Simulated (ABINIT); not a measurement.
# CsSnI3 (Pm-3m): making up for missing bands

Aim: few bands, with and without a completion of the sum over empty states, for CsSnI3 (Pm-3m).

Method: PBE and many-body steps on it, plane waves, in ABINIT 10.8.3.

## (1) The structure

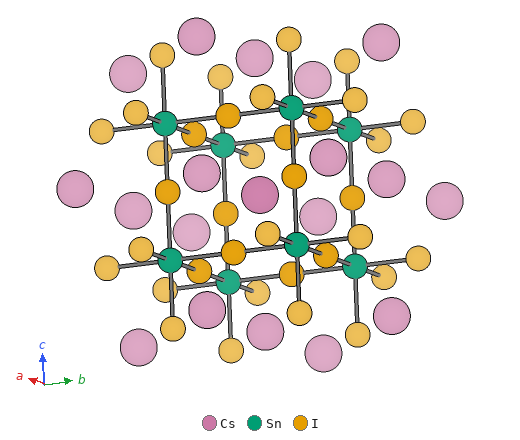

The starting structure, seen from a free direction (caesium pink, tin teal, iodine orange). Some periodic images of atoms are drawn too.

The cell and positions are those that the Materials Project relaxed with its own functionals (PBE, PBE+U or r2SCAN), kept fixed. Spin-orbit coupling is left out unless a step names it.

## (2) Empty states on the mesh, 2×2×2 mesh, 402 bands

This step: ABINIT 10.8.3; DFT, PBE, plane waves, norm-conserving pseudopotentials.

The sums over transitions need many empty states on a uniform mesh; this step solves for them.

Input file run.abi:

```
acell 3*1.0 Angstrom
rprim 
  6.286228000000 0.000000000000 0.000000000000
  0.000000000000 6.286228000000 0.000000000000
  0.000000000000 0.000000000000 6.286228000000
ntypat 3
znucl 55 50 53
natom 5
typat 1 2 3 3 3
xred 
  0.500000000000 0.500000000000 0.500000000000
  0.000000000000 0.000000000000 0.000000000000
  0.500000000000 0.000000000000 0.000000000000
  0.000000000000 0.000000000000 0.500000000000
  0.000000000000 0.500000000000 0.000000000000
pp_dirpath "pseudos"
pseudos "Cs.upf, Sn.upf, I.upf"
ecut 32
ngkpt 2 2 2
nshiftk 1
shiftk 0 0 0
kptopt 1
chksymbreak 0
iscf -2
irdden 1
istwfk *1
nband 402
nbdbuf 36
tolwfr 1e-09
nstep 60
prtvol 0
indata_prefix "in"
outdata_prefix "out"
tmpdata_prefix "tmp"
```

Launch:

```
> OMP_NUM_THREADS=1 mpirun -n 4 abinit run.abi > log
```

Numbers of over 12 decimals in the logs are rounded to 6 here.

The program printed:

```text
.Version 10.8.3 of ABINIT. v10.8.2 released Aug 2026.

 Symmetries : space group Pm -3 m (#221); Bravais cP (primitive cubic)
[... echo of the input left out ...]
== DATASET  1 ==================================================================
-   mpi_nproc: 4, omp_nthreads: 1 (-1 if OMP is not activated)

--- !DatasetInfo
iteration_state: {dtset: 1, }
dimensions: {natom: 5, nkpt: 4, mband: 402, nsppol: 1, nspinor: 1, nspden: 1, mpw: 14592, }
cutoff_energies: {ecut:  32.0, pawecutdg:  -1.0, }
[...]
2.57566    2.57566    2.62465    2.62466    2.62469    2.64167    2.64194    2.64679
   2.64688    2.64749    2.65307    2.65381    2.66346    2.66400    2.66626    2.67294
   2.67785    2.67986
 prteigrs : prtvol=0 or 1, do not print more k-points.

== END DATASET(S) ==============================================================
================================================================================

 -outvars: echo values of variables after computation  --------
            nband         402
             nkpt           4
          spgroup         221
 [... the other variables as echoed above ...]

 Calculation completed.
```

The job ended after 7.5 min (4 MPI ranks of Arm Neoverse V1, shared host; peak memory 0.8 GiB; 30 min of CPU time).

Numbers from this step:

| Item | Value |
| --- | --- |
| gap | 0.4710 eV |
| k of the valence top | 0.5, 0.5, 0.5 |
| k of the conduction bottom | 0.5, 0.5, 0.5 |
| least direct gap | 0.4710 eV |
| k points computed | 4 |
| lowest point of the top converged band, above the valence top | 65.7283 eV |

On this mesh the gap is 0.471 eV.

The density comes from a self-consistent run that is not shown.

## (3) Screening, 2×2×2 mesh, 366 bands, screening to 152.4 eV

The RPA dielectric matrix is built and inverted for each q.

This step: RPA screening on PBE, plane waves, norm-conserving pseudopotentials.

run.abi: that of step 2 with these lines changed.

```diff
@@ -23,10 +23,11 @@
 chksymbreak 0
-iscf -2
-irdden 1
 istwfk *1
-nband 402
-nbdbuf 36
-tolwfr 1e-09
-nstep 60
-prtvol 0
+occopt 1
+irdwfk 1
+optdriver 3
+nband 366
+ecuteps 5.6
+inclvkb 2
+awtr 1
+symchi 1
 indata_prefix "in"
```

The program printed:

```text
.Version 10.8.3 of ABINIT. v10.8.2 released Aug 2026.

 Symmetries : space group Pm -3 m (#221); Bravais cP (primitive cubic)
[... echo of the input left out ...]
== DATASET  1 ==================================================================
-   mpi_nproc: 4, omp_nthreads: 1 (-1 if OMP is not activated)

--- !DatasetInfo
iteration_state: {dtset: 1, }
dimensions: {natom: 5, nkpt: 4, mband: 366, nsppol: 1, nspinor: 1, nspden: 1, mpw: 14592, }
cutoff_energies: {ecut:  32.0, pawecutdg:  -1.0, }
electrons: {nelect:   4.40000000E+01, charge:   0.00000000E+00, occopt:   1.00000000E+00, tsmear:   1.00000000E-02, }

 SCREENING: Calculation of the susceptibility and dielectric matrices

 Based on a program developped by R.W. Godby, V. Olevano, G. Onida, and L. Reining.
 Incorporated in ABINIT by V. Olevano, G.-M. Rignanese, and M. Torrent.
.Using double precision arithmetic ; gwpc =  8

[... cell and pseudopotentials left out ...]
--------------------------------------------------------------------------------

 ==== K-mesh for the wavefunctions ====
 Number of points in the irreducible wedge :     4
[... list of points left out ...]
 Together with 48 symmetry operations and time-reversal symmetry
 yields     8 points in the full Brillouin Zone.

 ==== Q-mesh for the screening function ====
 Number of points in the irreducible wedge :     4
[... list of points left out ...]
 Together with 48 symmetry operations and time-reversal symmetry
 yields     8 points in the full Brillouin Zone.

 setmesh: FFT mesh size selected  =    45x   45x   45
          total number of points  =        91125

 vcoul_init : cutoff-mode = AUXILIARY_FUNCTION
 q-points for optical limit:   1
     1)      0.000010    0.000020    0.000030

- screening: taking advantage of time-reversal symmetry
- Maximum band index for partially occupied states nbvw = 22
- Remaining bands to be divided among processors   nbcw = 344
- Number of bands treated by each node ~86

 Number of electrons calculated from density =   44.0000; Expected =   44.0000
 average of density, n =  0.026247
 r_s =    2.0874
 omega_plasma =   15.6278 [eV]

 calculating chi0 at frequencies [eV] :
  1    0.000000E+00    0.000000E+00
  2    0.000000E+00    1.562782E+01

--------------------------------------------------------------------------------
  q-point number  1        q = ( 0.000000, 0.000000, 0.000000) [r.l.u.]
--------------------------------------------------------------------------------
[... chi0 elements left out ...]
 For q-point:  0.000010 0.000020 0.000030
  dielectric constant = 114.8209
  dielectric constant without local fields = 142.5513

  Average fulfillment of the sum rule on Im[epsilon] for q-point    1 :     94.30  [%]
[... wings left out ...]
  q-point number  2        q = ( 0.500000, 0.000000, 0.000000) [r.l.u.]
--------------------------------------------------------------------------------
[... chi0 elements left out ...]
  Average fulfillment of the sum rule on Im[epsilon] for q-point    2 :     99.92  [%]

 [... 2 further q-points ...]
```

It took 3.8 min on 4 MPI ranks; peak memory 3.9 GiB.

This step gave:

- ε∞ with local fields, on this mesh, along the program's q direction: 114.8
- the same without local fields: 142.6
- plasma frequency: 15.63 eV
- plane waves in the screening matrix: 1045

Local fields lower ε∞ by 19 %. The value itself is an artefact of the mesh, where one narrow direct gap carries too much weight.

## (4) 366 bands

The self-energy is evaluated for the states that the input lists, and the levels follow from it, in one-shot runs by the linearised quasiparticle equation.

This step: G0W0 on PBE, plane waves, norm-conserving pseudopotentials.

run.abi: that of step 3 with these lines changed.

```diff
@@ -26,8 +26,17 @@
 irdwfk 1
-optdriver 3
+optdriver 4
 nband 366
+gwcalctyp 0
+ecutsigx 32
+symsigma 1
+nkptgw 2
+kptgw 
+  0.5000000000 0.5000000000 0.5000000000
+  0.0000000000 0.0000000000 0.0000000000
+bdgw 
+  19 25
+  20 25
 ecuteps 5.6
-inclvkb 2
-awtr 1
-symchi 1
+irdscr 1
+ppmodel 1
 indata_prefix "in"
```

The program printed:

```text
.Version 10.8.3 of ABINIT. v10.8.2 released Aug 2026.

 Symmetries : space group Pm -3 m (#221); Bravais cP (primitive cubic)
[... echo of the input left out ...]
== DATASET  1 ==================================================================
-   mpi_nproc: 4, omp_nthreads: 1 (-1 if OMP is not activated)

--- !DatasetInfo
iteration_state: {dtset: 1, }
dimensions: {natom: 5, nkpt: 4, mband: 366, nsppol: 1, nspinor: 1, nspden: 1, mpw: 14592, }
cutoff_energies: {ecut:  32.0, pawecutdg:  -1.0, }
electrons: {nelect:   4.40000000E+01, charge:   0.00000000E+00, occopt:   1.00000000E+00, tsmear:   1.00000000E-02, }

 SIGMA: Calculation of the GW corrections

 Based on a program developped by R.W. Godby, V. Olevano, G. Onida, and L. Reining.
 Incorporated in ABINIT by V. Olevano, G.-M. Rignanese, and M. Torrent.
.Using double precision arithmetic ; gwpc =  8

[... cell and pseudopotentials left out ...]
--------------------------------------------------------------------------------

 ==== K-mesh for the wavefunctions ====
 Number of points in the irreducible wedge :     4
[... list of points left out ...]
 Together with 48 symmetry operations and time-reversal symmetry
 yields     8 points in the full Brillouin Zone.

 ==== Q-mesh for screening function ====
 Number of points in the irreducible wedge :     4
[... list of points left out ...]
 Together with 48 symmetry operations and time-reversal symmetry
 yields     8 points in the full Brillouin Zone.

 vcoul_init : cutoff-mode = AUXILIARY_FUNCTION
 q-points for optical limit:   1
     1)      0.000010    0.000020    0.000030
 setmesh: FFT mesh size selected  =    64x   64x   64
          total number of points  =       262144

 Number of electrons calculated from density =   44.0000; Expected =   44.0000
 average of density, n =  0.026247
 r_s =    2.0874
 omega_plasma =   15.6278 [eV]

 === KS Band Gaps ===
  >>>> For spin  1
   Minimum direct gap =   0.4710 [eV], located at k-point      :   0.5000  0.5000  0.5000
   Fundamental gap    =   0.4710 [eV], Top of valence bands at :   0.5000  0.5000  0.5000
                                       Bottom of conduction at :   0.5000  0.5000  0.5000
 SIGMA fundamental parameters:
 PLASMON POLE MODEL  1
 number of plane-waves for SigmaX                14411
 number of plane-waves for SigmaC and W           1045
 number of plane-waves for wavefunctions         14411
 number of bands                                   366
 number of independent spin polarizations            1
 number of spinorial components                      1
 number of k-points in IBZ                           4
 number of q-points in IBZ                           4
 number of symmetry operations                      48
 number of k-points in BZ                            8
 number of q-points in BZ                            8
 number of frequencies for dSigma/dE                 9
 frequency step for dSigma/dE [eV]                0.25
 number of omega for Sigma on real axis              0
 max omega for Sigma on real axis  [eV]           0.00
 zcut for avoiding poles [eV]                     0.10

 EPSILON^-1 parameters (SCR file):
 dimension of the eps^-1 matrix on file           1045
 dimension of the eps^-1 matrix used              1045
 number of plane-waves for wavefunctions         14411
 number of bands                                   366
 number of q-points in IBZ                           4
 number of frequencies                               2
 number of real frequencies                          1
 number of imag frequencies                          1

 matrix elements of self-energy operator (all in [eV])

 Perturbative Calculation

--- !SelfEnergy_ee
iteration_state: {dtset: 1, }
kpoint     : [   0.500,    0.500,    0.500, ]
spin       : 1
KS_gap     :    0.471
QP_gap     :    0.918
Delta_QP_KS:    0.447
data: !SigmaeeData |
     Band     E0 <VxcDFT>   SigX SigC(E0)      Z dSigC/dE  Sig(E)    E-E0       E
       19   0.434 -11.246 -14.014   2.039   0.764  -0.309 -11.802  -0.556  -0.122
       20   0.434 -11.246 -14.014   2.039   0.764  -0.309 -11.802  -0.556  -0.122
       21   0.434 -11.246 -14.014   2.039   0.764  -0.309 -11.802  -0.556  -0.122
       22   1.957 -12.174 -13.643   0.919   0.772  -0.295 -12.599  -0.425   1.532
       23   2.428  -9.575  -6.406  -3.140   0.778  -0.285  -9.552   0.022   2.450
       24   2.428  -9.575  -6.406  -3.140   0.778  -0.285  -9.552   0.022   2.450
[...]
--- !SelfEnergy_ee
iteration_state: {dtset: 1, }
kpoint     : [   0.000,    0.000,    0.000, ]
spin       : 1
KS_gap     :    4.306
QP_gap     :    4.868
Delta_QP_KS:    0.562
data: !SigmaeeData |
     Band     E0 <VxcDFT>   SigX SigC(E0)      Z dSigC/dE  Sig(E)    E-E0       E
[...]
23   4.321  -5.729  -2.349  -3.387   0.819  -0.222  -5.735  -0.006   4.316
       24   5.326  -6.045  -2.592  -3.333   0.817  -0.224  -5.947   0.098   5.424
       25   5.326  -6.045  -2.592  -3.333   0.817  -0.224  -5.947   0.098   5.424

== END DATASET(S) ==============================================================
================================================================================

 -outvars: echo values of variables after computation  --------
           etotal      0.0000000000E+00
            nband         366
             nkpt           4
          spgroup         221
 [... the other variables as echoed above ...]

 Calculation completed.
```

It took 4.1 min on 4 MPI ranks; peak memory 4.3 GiB; 16 min of CPU time.

This step gave:

```
G0W0 gap on the points computed              : 0.9180 eV
starting gap on the mesh                     : 0.4710 eV
k of the valence top                         : 0.5, 0.5, 0.5
k of the conduction bottom                   : 0.5, 0.5, 0.5
Z at the valence top                         : 0.772
Z at the conduction bottom                   : 0.778
least direct G0W0 gap on the computed points : 0.9180 eV
```

The gap on the mesh goes from 0.47 eV to 0.92 eV, a correction of +0.45 eV.

## (5) Screening, 2×2×2 mesh, 52 bands, screening to 152.4 eV

This step: RPA screening on PBE, plane waves, norm-conserving pseudopotentials.

run.abi: that of step 4 with these lines changed.

```diff
@@ -26,17 +26,8 @@
 irdwfk 1
-optdriver 4
-nband 366
-gwcalctyp 0
-ecutsigx 32
-symsigma 1
-nkptgw 2
-kptgw 
-  0.5000000000 0.5000000000 0.5000000000
-  0.0000000000 0.0000000000 0.0000000000
-bdgw 
-  19 25
-  20 25
+optdriver 3
+nband 52
 ecuteps 5.6
-irdscr 1
-ppmodel 1
+inclvkb 2
+awtr 1
+symchi 1
 indata_prefix "in"
```

The program printed:

```text
.Version 10.8.3 of ABINIT. v10.8.2 released Aug 2026.

 Symmetries : space group Pm -3 m (#221); Bravais cP (primitive cubic)
[... echo of the input left out ...]
== DATASET  1 ==================================================================
-   mpi_nproc: 4, omp_nthreads: 1 (-1 if OMP is not activated)

--- !DatasetInfo
iteration_state: {dtset: 1, }
dimensions: {natom: 5, nkpt: 4, mband: 52, nsppol: 1, nspinor: 1, nspden: 1, mpw: 14592, }
cutoff_energies: {ecut:  32.0, pawecutdg:  -1.0, }
electrons: {nelect:   4.40000000E+01, charge:   0.00000000E+00, occopt:   1.00000000E+00, tsmear:   1.00000000E-02, }

 SCREENING: Calculation of the susceptibility and dielectric matrices

 Based on a program developped by R.W. Godby, V. Olevano, G. Onida, and L. Reining.
 Incorporated in ABINIT by V. Olevano, G.-M. Rignanese, and M. Torrent.
.Using double precision arithmetic ; gwpc =  8

[... cell and pseudopotentials left out ...]
--------------------------------------------------------------------------------

 ==== K-mesh for the wavefunctions ====
 Number of points in the irreducible wedge :     4
[... list of points left out ...]
 Together with 48 symmetry operations and time-reversal symmetry
 yields     8 points in the full Brillouin Zone.

 ==== Q-mesh for the screening function ====
 Number of points in the irreducible wedge :     4
[... list of points left out ...]
 Together with 48 symmetry operations and time-reversal symmetry
 yields     8 points in the full Brillouin Zone.

 setmesh: FFT mesh size selected  =    45x   45x   45
          total number of points  =        91125

 vcoul_init : cutoff-mode = AUXILIARY_FUNCTION
 q-points for optical limit:   1
     1)      0.000010    0.000020    0.000030

- screening: taking advantage of time-reversal symmetry
- Maximum band index for partially occupied states nbvw = 22
- Remaining bands to be divided among processors   nbcw = 30
- Number of bands treated by each node ~7

 Number of electrons calculated from density =   44.0000; Expected =   44.0000
 average of density, n =  0.026247
 r_s =    2.0874
 omega_plasma =   15.6278 [eV]

 calculating chi0 at frequencies [eV] :
  1    0.000000E+00    0.000000E+00
  2    0.000000E+00    1.562782E+01

--------------------------------------------------------------------------------
  q-point number  1        q = ( 0.000000, 0.000000, 0.000000) [r.l.u.]
--------------------------------------------------------------------------------
[... chi0 elements left out ...]
 For q-point:  0.000010 0.000020 0.000030
  dielectric constant = 109.7168
  dielectric constant without local fields = 142.4316

  Average fulfillment of the sum rule on Im[epsilon] for q-point    1 :     33.86  [%]
[... wings left out ...]
  q-point number  2        q = ( 0.500000, 0.000000, 0.000000) [r.l.u.]
--------------------------------------------------------------------------------
[... chi0 elements left out ...]
  Average fulfillment of the sum rule on Im[epsilon] for q-point    2 :     48.29  [%]

 [... 2 further q-points ...]
```

It took 30 s on 4 MPI ranks; peak memory 1.8 GiB; 2 min of CPU time.

This step gave:

```
ε∞ with local fields, on this mesh, along the program's q direction : 109.7
the same without local fields                                       : 142.4
plasma frequency                                                    : 15.63 eV
plane waves in the screening matrix                                 : 1045
```

(Part 1 of 2 ends here.)

[Paths, hosts, dates, memory and timing lines, banners, echoed tables and standing remarks are left out of the program output.]

[Logs are printed without paths, hosts, clocks, repeated set-up lines and the standing remarks that a program may print on its own settings, such as how far it seeks lower states.]

[Runs of the session that timed out or met a known fault of the program may be left out.]

[Hosts, paths, dates, database ids (printed as entryN), source tags and the programs' standing remarks are cut or masked in the printed files.]

[G0W0 gaps are taken among the corrected bands and points alone; a level outside them can change the order at an edge.]

[Where the unnamed code stands beside ABINIT at settings called matched, ABINIT's density can come from a denser mesh and the files from another edition; pairs whose starting gaps differed by over 0.03 eV were left out, so agreement reads better than it is.]
